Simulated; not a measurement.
# MgH (doublet): PBE, BLYP, r2SCAN, B97M-V, PBE0, B3LYP, wB97M-V, B2PLYP over vertical spin and charge gaps, def2-QZVPP

How well do these functionals follow the top wave-function level for MgH (doublet) over vertical spin and charge gaps?

Method: def2-QZVPP, all electrons in the functionals, frozen cores in the correlation of double hybrids and RPA; program: unnamed code, Gaussian basis.

The runs, in order: PBE, BLYP, r2SCAN, B97M-V, PBE0, B3LYP, wB97M-V, B2PLYP, at charge 0, doublet; charge 0, quartet; charge 1, singlet; charge 1, triplet.

2 further runs of the same task are left out: 2 set aside as unsound or not needed.

### 1 The system

The geometry is a PBE0/def2-TZVP stationary point (not a proven minimum).

2 atoms, charge 0, spin multiplicity 2.

Atoms are counted from 1 here; the program's logs count them from 0.

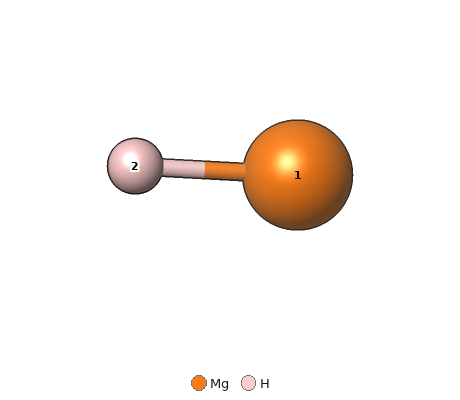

The structure; magnesium orange, hydrogen pink; atoms are numbered from 1 in the order of the file.

No dispersion term is added; B97M-V, wB97M-V hold VV10 nonlocal correlation. B3LYP takes the VWN-RPA correlation.

The geometry shown and the zero of energy belong to the point charge 0, doublet. The yardstick, UCCSD(T), and other wave-function levels (R restricted, U unrestricted, valence and pair active spaces) come from earlier runs.

### 2 PBE, charge 0, doublet

The input, in.yaml:

```yaml
crystal:
  periodic: [false, false, false]
  atoms:
    - {symbol: Mg, position_ang: [0.000000, 0.000000, 0.000000]}
    - {symbol: H, position_ang: [0.000000, 0.000000, 1.744200]}
basis:
  gaussian: {orbitals: "def2-QZVPP.json"}
magnetization: {spin_polarized: true, initial_magnetization: 1}
hamiltonian: {xc: {name: PBE}}
output: {orbitals: {seedname: orbitals}}
```

The run is started by

```
$ dft run in.yaml --threads 1 --pin off --events-out ev --progress --plain --max-ram 2393MiB
```

What it wrote:

```text
Functional definition: PBE
  name "PBE"
  cite "Perdew, Burke & Ernzerhof, Phys. Rev. Lett. 77, 3865 (1996) doi:10.1103/PhysRevLett.77.3865"
  parent pbe
  parameter kappa = 0.804
  parameter beta = 0.06672455060314922
  exchange = pbe_x(kappa = kappa, mu = beta*pi^2/3)
  correlation = pbe_c(beta = beta)
438 factors; their error is unknown
mean field evaluation 1: about -5454.6377 eV, gradient 1.1e1 eV
mean field evaluation 2: about -5452.9120 eV, gradient 1.5e1 eV
mean field evaluation 4: about -5455.9702 eV, gradient 4.3e-1 eV
mean field evaluation 8: about -5455.9668 eV, gradient 5.7e-3 eV
mean field -5455.96679078 eV, -200.5030813741 hartree, gradient 3.5e-5 eV, S^2 0.752665; 0 other end points of the search recorded, 0 dependent functions left out
reference -5455.96683371 eV, -200.5030829517 hartree; 7, 6 occupied and 86, 87 virtual orbitals, 438 factors
Total energy: -5455.96683371 eV, -200.5030829517 hartree
```

Wall time 1.1 s (1 thread of Arm Neoverse V1, shared host).

From the report: ⟨S²⟩ of the determinant 0.753 (pure doublet: 0.75).

### 3 PBE, charge 0, quartet

in.yaml, as its differences from that of step 2:

```diff
@@ -7,3 +7,3 @@
   gaussian: {orbitals: "def2-QZVPP.json"}
-magnetization: {spin_polarized: true, initial_magnetization: 1}
+magnetization: {spin_polarized: true, initial_magnetization: 3}
 hamiltonian: {xc: {name: PBE}}
```

Same command.

What it wrote, shortened:

```text
Functional definition: PBE
  name "PBE"
  cite "Perdew, Burke & Ernzerhof, Phys. Rev. Lett. 77, 3865 (1996) doi:10.1103/PhysRevLett.77.3865"
  parent pbe
[...]
438 factors; their error is unknown
[...]
mean field -5451.16001945 eV, -200.3264357857 hartree, gradient 2.9e-5 eV, S^2 3.750019; 1 other end points of the search recorded, 0 dependent functions left out
reference -5451.16006277 eV, -200.3264373779 hartree; 8, 5 occupied and 85, 88 virtual orbitals, 438 factors
Total energy: -5451.16006277 eV, -200.3264373779 hartree
```

It took 1.7 s on 1 thread of Arm Neoverse V1, shared host.

From the report: ⟨S²⟩ of the determinant 3.750 (pure quartet: 3.75).

From charge 0, doublet: +4.807 eV.

### 4 PBE, charge 1, singlet

in.yaml, as its differences from that of step 3:

```diff
@@ -7,3 +7,3 @@
   gaussian: {orbitals: "def2-QZVPP.json"}
-magnetization: {spin_polarized: true, initial_magnetization: 3}
+total_charge: 1
 hamiltonian: {xc: {name: PBE}}
```

The command is unchanged.

What it wrote, shortened:

```text
Functional definition: PBE
  name "PBE"
  cite "Perdew, Burke & Ernzerhof, Phys. Rev. Lett. 77, 3865 (1996) doi:10.1103/PhysRevLett.77.3865"
  parent pbe
[...]
438 factors; their error is unknown
[...]
mean field -5448.95001688 eV, -200.2452196894 hartree, gradient 5.1e-6 eV, S^2 0.000000; 0 other end points of the search recorded, 0 dependent functions left out
reference -5448.95005469 eV, -200.2452210787 hartree; 6, 6 occupied and 87, 87 virtual orbitals, 438 factors
Total energy: -5448.95005469 eV, -200.2452210787 hartree
```

Wall time 0.72 s (1 thread of Arm Neoverse V1, shared host).

From charge 0, doublet: +7.017 eV.

### 5 PBE, charge 1, triplet

in.yaml, as its differences from that of step 4:

```diff
@@ -8,2 +8,3 @@
 total_charge: 1
+magnetization: {spin_polarized: true, initial_magnetization: 2}
 hamiltonian: {xc: {name: PBE}}
```

Same command.

What it wrote, shortened:

```text
Functional definition: PBE
  name "PBE"
  cite "Perdew, Burke & Ernzerhof, Phys. Rev. Lett. 77, 3865 (1996) doi:10.1103/PhysRevLett.77.3865"
  parent pbe
[...]
438 factors; their error is unknown
[...]
mean field -5445.98812479 eV, -200.1363721626 hartree, gradient 4.2e-6 eV, S^2 2.000031; 0 other end points of the search recorded, 0 dependent functions left out
reference -5445.98816889 eV, -200.1363737833 hartree; 7, 5 occupied and 86, 88 virtual orbitals, 438 factors
Total energy: -5445.98816889 eV, -200.1363737833 hartree
```

Run time: 1.1 s. Hardware: 1 thread of Arm Neoverse V1, shared host.

From the report: ⟨S²⟩ of the determinant 2.000 (pure triplet: 2.00).

From charge 0, doublet: +9.979 eV.

### 6 BLYP, charge 0, doublet

The input, in.yaml:

```yaml
crystal:
  periodic: [false, false, false]
  atoms:
    - {symbol: Mg, position_ang: [0.000000, 0.000000, 0.000000]}
    - {symbol: H, position_ang: [0.000000, 0.000000, 1.744200]}
basis:
  gaussian: {orbitals: "def2-QZVPP.json"}
magnetization: {spin_polarized: true, initial_magnetization: 1}
hamiltonian: {xc: {name: BLYP}}
```

Launched as before.

What it wrote, shortened:

```text
Functional definition: BLYP
  name "BLYP"
  cite "Becke, Phys. Rev. A 38, 3098 (1988) doi:10.1103/PhysRevA.38.3098"
  cite "Lee, Yang & Parr, Phys. Rev. B 37, 785 (1988) doi:10.1103/PhysRevB.37.785"
[...]
438 factors; their error is unknown
[...]
mean field -5459.60869448 eV, -200.6369188664 hartree, gradient 6.1e-6 eV, S^2 0.753317; 0 other end points of the search recorded, 0 dependent functions left out
reference -5459.60894439 eV, -200.6369280505 hartree; 7, 6 occupied and 86, 87 virtual orbitals, 438 factors
Total energy: -5459.60894439 eV, -200.6369280505 hartree
```

Run time: 1.3 s. Hardware: 1 thread of Arm Neoverse V1, shared host.

From the report: ⟨S²⟩ of the determinant 0.753 (pure doublet: 0.75).

### 7 BLYP, charge 0, quartet

in.yaml, as its differences from that of step 6:

```diff
@@ -7,3 +7,3 @@
   gaussian: {orbitals: "def2-QZVPP.json"}
-magnetization: {spin_polarized: true, initial_magnetization: 1}
+magnetization: {spin_polarized: true, initial_magnetization: 3}
 hamiltonian: {xc: {name: BLYP}}
```

The command is unchanged.

What it wrote, shortened:

```text
Functional definition: BLYP
  name "BLYP"
  cite "Becke, Phys. Rev. A 38, 3098 (1988) doi:10.1103/PhysRevA.38.3098"
  cite "Lee, Yang & Parr, Phys. Rev. B 37, 785 (1988) doi:10.1103/PhysRevB.37.785"
[...]
438 factors; their error is unknown
[...]
mean field -5454.46326319 eV, -200.4478277541 hartree, gradient 2.5e-5 eV, S^2 3.750011; 1 other end points of the search recorded, 0 dependent functions left out
reference -5454.46355807 eV, -200.4478385911 hartree; 8, 5 occupied and 85, 88 virtual orbitals, 438 factors
Total energy: -5454.46355807 eV, -200.4478385911 hartree
```

It took 1.7 s on 1 thread of Arm Neoverse V1, shared host.

From the report: ⟨S²⟩ of the determinant 3.750 (pure quartet: 3.75).

From charge 0, doublet: +5.145 eV.

### 8 BLYP, charge 1, singlet

in.yaml, as its differences from that of step 7:

```diff
@@ -7,3 +7,3 @@
   gaussian: {orbitals: "def2-QZVPP.json"}
-magnetization: {spin_polarized: true, initial_magnetization: 3}
+total_charge: 1
 hamiltonian: {xc: {name: BLYP}}
```

Launched as before.

What it wrote, shortened:

```text
Functional definition: BLYP
  name "BLYP"
  cite "Becke, Phys. Rev. A 38, 3098 (1988) doi:10.1103/PhysRevA.38.3098"
  cite "Lee, Yang & Parr, Phys. Rev. B 37, 785 (1988) doi:10.1103/PhysRevB.37.785"
[...]
438 factors; their error is unknown
[...]
mean field -5452.65915116 eV, -200.3815278599 hartree, gradient 3.8e-5 eV, S^2 0.000000; 0 other end points of the search recorded, 0 dependent functions left out
reference -5452.65940880 eV, -200.3815373281 hartree; 6, 6 occupied and 87, 87 virtual orbitals, 438 factors
Total energy: -5452.65940880 eV, -200.3815373281 hartree
```

It took 0.78 s on 1 thread of Arm Neoverse V1, shared host.

From charge 0, doublet: +6.950 eV.

### 9 BLYP, charge 1, triplet

in.yaml, as its differences from that of step 8:

```diff
@@ -8,2 +8,3 @@
 total_charge: 1
+magnetization: {spin_polarized: true, initial_magnetization: 2}
 hamiltonian: {xc: {name: BLYP}}
```

Same command.

What it wrote, shortened:

```text
Functional definition: BLYP
  name "BLYP"
  cite "Becke, Phys. Rev. A 38, 3098 (1988) doi:10.1103/PhysRevA.38.3098"
  cite "Lee, Yang & Parr, Phys. Rev. B 37, 785 (1988) doi:10.1103/PhysRevB.37.785"
[...]
438 factors; their error is unknown
[...]
mean field -5449.54806570 eV, -200.2671975782 hartree, gradient 6.7e-6 eV, S^2 2.000011; 0 other end points of the search recorded, 0 dependent functions left out
reference -5449.54835300 eV, -200.2672081362 hartree; 7, 5 occupied and 86, 88 virtual orbitals, 438 factors
Total energy: -5449.54835300 eV, -200.2672081362 hartree
```

Wall time 1.2 s (1 thread of Arm Neoverse V1, shared host).

From the report: ⟨S²⟩ of the determinant 2.000 (pure triplet: 2.00).

From charge 0, doublet: +10.061 eV.

### 10 r2SCAN, charge 0, doublet

The input, in.yaml:

```yaml
crystal:
  periodic: [false, false, false]
  atoms:
    - {symbol: Mg, position_ang: [0.000000, 0.000000, 0.000000]}
    - {symbol: H, position_ang: [0.000000, 0.000000, 1.744200]}
basis:
  gaussian: {orbitals: "def2-QZVPP.json"}
magnetization: {spin_polarized: true, initial_magnetization: 1}
hamiltonian: {xc: {name: r2SCAN}}
```

Launched as before.

What it wrote, shortened:

```text
Functional definition: r2SCAN
  name "r2SCAN"
  cite "Furness, Kaplan, Ning, Perdew & Sun, J. Phys. Chem. Lett. 11, 8208 (2020) doi:10.1021/acs.jpclett.0c02405"
  cite "Furness, Kaplan, Ning, Perdew & Sun, J. Phys. Chem. Lett. 11, 9248 (2020) doi:10.1021/acs.jpclett.0c03077"
  parent r2scan
[...]
438 factors; their error is unknown
[...]
mean field -5458.65838220 eV, -200.6019955342 hartree, gradient 9.1e-6 eV, S^2 0.756680; 0 other end points of the search recorded, 0 dependent functions left out
reference -5458.65840671 eV, -200.6019964352 hartree; 7, 6 occupied and 86, 87 virtual orbitals, 438 factors
Total energy: -5458.65840671 eV, -200.6019964352 hartree
```

Run time: 2.6 s. Hardware: 1 thread of Arm Neoverse V1, shared host.

From the report: ⟨S²⟩ of the determinant 0.757 (pure doublet: 0.75).

### 11 r2SCAN, charge 0, quartet

in.yaml, as its differences from that of step 10:

```diff
@@ -7,3 +7,3 @@
   gaussian: {orbitals: "def2-QZVPP.json"}
-magnetization: {spin_polarized: true, initial_magnetization: 1}
+magnetization: {spin_polarized: true, initial_magnetization: 3}
 hamiltonian: {xc: {name: r2SCAN}}
```

Same command.

What it wrote, shortened:

```text
Functional definition: r2SCAN
  name "r2SCAN"
  cite "Furness, Kaplan, Ning, Perdew & Sun, J. Phys. Chem. Lett. 11, 8208 (2020) doi:10.1021/acs.jpclett.0c02405"
  cite "Furness, Kaplan, Ning, Perdew & Sun, J. Phys. Chem. Lett. 11, 9248 (2020) doi:10.1021/acs.jpclett.0c03077"
  parent r2scan
[...]
438 factors; their error is unknown
[...]
mean field -5453.95636836 eV, -200.4291997126 hartree, gradient 3.2e-5 eV, S^2 3.750073; 1 other end points of the search recorded, 0 dependent functions left out
reference -5453.95639310 eV, -200.4292006219 hartree; 8, 5 occupied and 85, 88 virtual orbitals, 438 factors
Total energy: -5453.95639310 eV, -200.4292006219 hartree
```

Wall time 3.1 s (1 thread of Arm Neoverse V1, shared host).

From the report: ⟨S²⟩ of the determinant 3.750 (pure quartet: 3.75).

From charge 0, doublet: +4.702 eV.

### 12 r2SCAN, charge 1, singlet

in.yaml, as its differences from that of step 11:

```diff
@@ -7,3 +7,3 @@
   gaussian: {orbitals: "def2-QZVPP.json"}
-magnetization: {spin_polarized: true, initial_magnetization: 3}
+total_charge: 1
 hamiltonian: {xc: {name: r2SCAN}}
```

Same command.

What it wrote, shortened:

```text
Functional definition: r2SCAN
  name "r2SCAN"
  cite "Furness, Kaplan, Ning, Perdew & Sun, J. Phys. Chem. Lett. 11, 8208 (2020) doi:10.1021/acs.jpclett.0c02405"
  cite "Furness, Kaplan, Ning, Perdew & Sun, J. Phys. Chem. Lett. 11, 9248 (2020) doi:10.1021/acs.jpclett.0c03077"
  parent r2scan
[...]
438 factors; their error is unknown
[...]
mean field -5451.56855252 eV, -200.3414490993 hartree, gradient 2.9e-5 eV, S^2 0.000000; 0 other end points of the search recorded, 0 dependent functions left out
reference -5451.56856458 eV, -200.3414495423 hartree; 6, 6 occupied and 87, 87 virtual orbitals, 438 factors
Total energy: -5451.56856458 eV, -200.3414495423 hartree
```

Wall time 1.3 s (1 thread of Arm Neoverse V1, shared host).

From charge 0, doublet: +7.090 eV.

### 13 r2SCAN, charge 1, triplet

in.yaml, as its differences from that of step 12:

```diff
@@ -8,2 +8,3 @@
 total_charge: 1
+magnetization: {spin_polarized: true, initial_magnetization: 2}
 hamiltonian: {xc: {name: r2SCAN}}
```

Launched as before.

What it wrote, shortened:

```text
Functional definition: r2SCAN
  name "r2SCAN"
  cite "Furness, Kaplan, Ning, Perdew & Sun, J. Phys. Chem. Lett. 11, 8208 (2020) doi:10.1021/acs.jpclett.0c02405"
  cite "Furness, Kaplan, Ning, Perdew & Sun, J. Phys. Chem. Lett. 11, 9248 (2020) doi:10.1021/acs.jpclett.0c03077"
  parent r2scan
[...]
438 factors; their error is unknown
[...]
mean field -5448.76425221 eV, -200.2383929636 hartree, gradient 2.5e-5 eV, S^2 2.000090; 0 other end points of the search recorded, 0 dependent functions left out
reference -5448.76426656 eV, -200.2383934909 hartree; 7, 5 occupied and 86, 88 virtual orbitals, 438 factors
Total energy: -5448.76426656 eV, -200.2383934909 hartree
```

It took 2.2 s on 1 thread of Arm Neoverse V1, shared host.

From the report: ⟨S²⟩ of the determinant 2.000 (pure triplet: 2.00).

From charge 0, doublet: +9.894 eV.

### 14 B97M-V, charge 0, doublet

The input, in.yaml:

```yaml
crystal:
  periodic: [false, false, false]
  atoms:
    - {symbol: Mg, position_ang: [0.000000, 0.000000, 0.000000]}
    - {symbol: H, position_ang: [0.000000, 0.000000, 1.744200]}
basis:
  gaussian: {orbitals: "def2-QZVPP.json"}
magnetization: {spin_polarized: true, initial_magnetization: 1}
hamiltonian: {xc: {name: B97M-V}}
```

Launched as before.

What it wrote, shortened:

```text
Functional definition: B97M-V
  name "B97M-V"
  cite "Mardirossian & Head-Gordon, J. Chem. Phys. 142, 074111 (2015) doi:10.1063/1.4907719"
  cite "Becke, J. Chem. Phys. 107, 8554 (1997) doi:10.1063/1.475007"
  cite "Vydrov & Van Voorhis, J. Chem. Phys. 133, 244103 (2010) doi:10.1063/1.3521275"
  # Of w^i u^j: cxij and so on, Table III.
[...]
  gx(w, u) = cx00 + cx01*u + cx02*u^2 + (cx10 + cx11*u)*w
[...]
  gos(w, u) = cos00 + cos01*u + cos03*u^3 + cos10*w + cos32*w^3*u^2
[...]
      + integral(e_c_pw_mod_opposite_spin*gos(b97_w_opposite, b97_u_opposite)) + vv10(b, c)
438 factors; their error is unknown
[...]
mean field -5458.34509207 eV, -200.5904823344 hartree, gradient 4.0e-5 eV, S^2 0.751317; 0 other end points of the search recorded, 0 dependent functions left out
reference -5458.34515473 eV, -200.5904846371 hartree; 7, 6 occupied and 86, 87 virtual orbitals, 438 factors
Total energy: -5458.34515473 eV, -200.5904846371 hartree
```

Run time: 3.9 s. Hardware: 1 thread of Arm Neoverse V1, shared host.

From the report: ⟨S²⟩ of the determinant 0.751 (pure doublet: 0.75).

### 15 B97M-V, charge 0, quartet

in.yaml, as its differences from that of step 14:

```diff
@@ -7,3 +7,3 @@
   gaussian: {orbitals: "def2-QZVPP.json"}
-magnetization: {spin_polarized: true, initial_magnetization: 1}
+magnetization: {spin_polarized: true, initial_magnetization: 3}
 hamiltonian: {xc: {name: B97M-V}}
```

Launched as before.

What it wrote, shortened:

```text
Functional definition: B97M-V
  name "B97M-V"
  cite "Mardirossian & Head-Gordon, J. Chem. Phys. 142, 074111 (2015) doi:10.1063/1.4907719"
  cite "Becke, J. Chem. Phys. 107, 8554 (1997) doi:10.1063/1.475007"
  cite "Vydrov & Van Voorhis, J. Chem. Phys. 133, 244103 (2010) doi:10.1063/1.3521275"
  # Of w^i u^j: cxij and so on, Table III.
[...]
  gx(w, u) = cx00 + cx01*u + cx02*u^2 + (cx10 + cx11*u)*w
[...]
  gos(w, u) = cos00 + cos01*u + cos03*u^3 + cos10*w + cos32*w^3*u^2
[...]
      + integral(e_c_pw_mod_opposite_spin*gos(b97_w_opposite, b97_u_opposite)) + vv10(b, c)
438 factors; their error is unknown
[...]
mean field -5453.11251331 eV, -200.3981886116 hartree, gradient 3.2e-5 eV, S^2 3.750258; 2 other end points of the search recorded, 0 dependent functions left out
reference -5453.11257274 eV, -200.3981907958 hartree; 8, 5 occupied and 85, 88 virtual orbitals, 438 factors
Total energy: -5453.11257274 eV, -200.3981907958 hartree
```

Run time: 8 s. Hardware: 1 thread of Arm Neoverse V1, shared host.

From the report: ⟨S²⟩ of the determinant 3.750 (pure quartet: 3.75).

From charge 0, doublet: +5.233 eV.

### 16 B97M-V, charge 1, singlet

in.yaml, as its differences from that of step 15:

```diff
@@ -7,3 +7,3 @@
   gaussian: {orbitals: "def2-QZVPP.json"}
-magnetization: {spin_polarized: true, initial_magnetization: 3}
+total_charge: 1
 hamiltonian: {xc: {name: B97M-V}}
```

The command is unchanged.

What it wrote, shortened:

```text
Functional definition: B97M-V
  name "B97M-V"
  cite "Mardirossian & Head-Gordon, J. Chem. Phys. 142, 074111 (2015) doi:10.1063/1.4907719"
  cite "Becke, J. Chem. Phys. 107, 8554 (1997) doi:10.1063/1.475007"
  cite "Vydrov & Van Voorhis, J. Chem. Phys. 133, 244103 (2010) doi:10.1063/1.3521275"
  # Of w^i u^j: cxij and so on, Table III.
[...]
  gx(w, u) = cx00 + cx01*u + cx02*u^2 + (cx10 + cx11*u)*w
[...]
  gos(w, u) = cos00 + cos01*u + cos03*u^3 + cos10*w + cos32*w^3*u^2
[...]
      + integral(e_c_pw_mod_opposite_spin*gos(b97_w_opposite, b97_u_opposite)) + vv10(b, c)
438 factors; their error is unknown
[...]
mean field -5451.33558465 eV, -200.3328876881 hartree, gradient 3.2e-5 eV, S^2 0.000000; 0 other end points of the search recorded, 0 dependent functions left out
reference -5451.33563670 eV, -200.3328896006 hartree; 6, 6 occupied and 87, 87 virtual orbitals, 438 factors
Total energy: -5451.33563670 eV, -200.3328896006 hartree
```

Wall time 2.2 s (1 thread of Arm Neoverse V1, shared host).

From charge 0, doublet: +7.010 eV.

### 17 B97M-V, charge 1, triplet

in.yaml, as its differences from that of step 16:

```diff
@@ -8,2 +8,3 @@
 total_charge: 1
+magnetization: {spin_polarized: true, initial_magnetization: 2}
 hamiltonian: {xc: {name: B97M-V}}
```

Same command.

What it wrote, shortened:

```text
Functional definition: B97M-V
  name "B97M-V"
  cite "Mardirossian & Head-Gordon, J. Chem. Phys. 142, 074111 (2015) doi:10.1063/1.4907719"
  cite "Becke, J. Chem. Phys. 107, 8554 (1997) doi:10.1063/1.475007"
  cite "Vydrov & Van Voorhis, J. Chem. Phys. 133, 244103 (2010) doi:10.1063/1.3521275"
  # Of w^i u^j: cxij and so on, Table III.
[...]
  gx(w, u) = cx00 + cx01*u + cx02*u^2 + (cx10 + cx11*u)*w
[...]
  gos(w, u) = cos00 + cos01*u + cos03*u^3 + cos10*w + cos32*w^3*u^2
[...]
      + integral(e_c_pw_mod_opposite_spin*gos(b97_w_opposite, b97_u_opposite)) + vv10(b, c)
438 factors; their error is unknown
[...]
mean field -5448.12818829 eV, -200.2150180459 hartree, gradient 2.8e-5 eV, S^2 2.000231; 0 other end points of the search recorded, 0 dependent functions left out
reference -5448.12825363 eV, -200.2150204471 hartree; 7, 5 occupied and 86, 88 virtual orbitals, 438 factors
Total energy: -5448.12825363 eV, -200.2150204471 hartree
```

Run time: 3.5 s. Hardware: 1 thread of Arm Neoverse V1, shared host.

From the report: ⟨S²⟩ of the determinant 2.000 (pure triplet: 2.00).

From charge 0, doublet: +10.217 eV.

### 18 PBE0, charge 0, doublet

The input, in.yaml:

```yaml
crystal:
  periodic: [false, false, false]
  atoms:
    - {symbol: Mg, position_ang: [0.000000, 0.000000, 0.000000]}
    - {symbol: H, position_ang: [0.000000, 0.000000, 1.744200]}
basis:
  gaussian: {orbitals: "def2-QZVPP.json"}
magnetization: {spin_polarized: true, initial_magnetization: 1}
hamiltonian: {xc: {name: PBE0}}
output: {orbitals: {seedname: orbitals}}
```

Launched as before.

What it wrote, shortened:

```text
Functional definition: PBE0
  name "PBE0"
  cite "Adamo & Barone, J. Chem. Phys. 110, 6158 (1999) doi:10.1063/1.478522"
  cite "Perdew, Burke & Ernzerhof, Phys. Rev. Lett. 77, 3865 (1996) doi:10.1103/PhysRevLett.77.3865"
  parent pbe
[...]
438 factors; their error is unknown
[...]
mean field -5456.49444004 eV, -200.5224721265 hartree, gradient 4.7e-5 eV, S^2 0.754509; 0 other end points of the search recorded, 0 dependent functions left out
reference -5456.49447224 eV, -200.5224733100 hartree; 7, 6 occupied and 86, 87 virtual orbitals, 438 factors
Total energy: -5456.49447224 eV, -200.5224733100 hartree
```

It took 1.3 s on 1 thread of Arm Neoverse V1, shared host.

From the report: ⟨S²⟩ of the determinant 0.755 (pure doublet: 0.75).

### 19 PBE0, charge 0, quartet

in.yaml, as its differences from that of step 18:

```diff
@@ -7,3 +7,3 @@
   gaussian: {orbitals: "def2-QZVPP.json"}
-magnetization: {spin_polarized: true, initial_magnetization: 1}
+magnetization: {spin_polarized: true, initial_magnetization: 3}
 hamiltonian: {xc: {name: PBE0}}
```

Same command.

What it wrote, shortened:

```text
Functional definition: PBE0
  name "PBE0"
  cite "Adamo & Barone, J. Chem. Phys. 110, 6158 (1999) doi:10.1063/1.478522"
  cite "Perdew, Burke & Ernzerhof, Phys. Rev. Lett. 77, 3865 (1996) doi:10.1103/PhysRevLett.77.3865"
  parent pbe
[...]
438 factors; their error is unknown
[...]
mean field -5451.75770628 eV, -200.3484003718 hartree, gradient 6.2e-5 eV, S^2 3.750015; 1 other end points of the search recorded, 0 dependent functions left out
reference -5451.75773934 eV, -200.3484015866 hartree; 8, 5 occupied and 85, 88 virtual orbitals, 438 factors
Total energy: -5451.75773934 eV, -200.3484015866 hartree
```

Run time: 1.9 s. Hardware: 1 thread of Arm Neoverse V1, shared host.

From the report: ⟨S²⟩ of the determinant 3.750 (pure quartet: 3.75).

From charge 0, doublet: +4.737 eV.

(Part 1 of 2 ends here.)
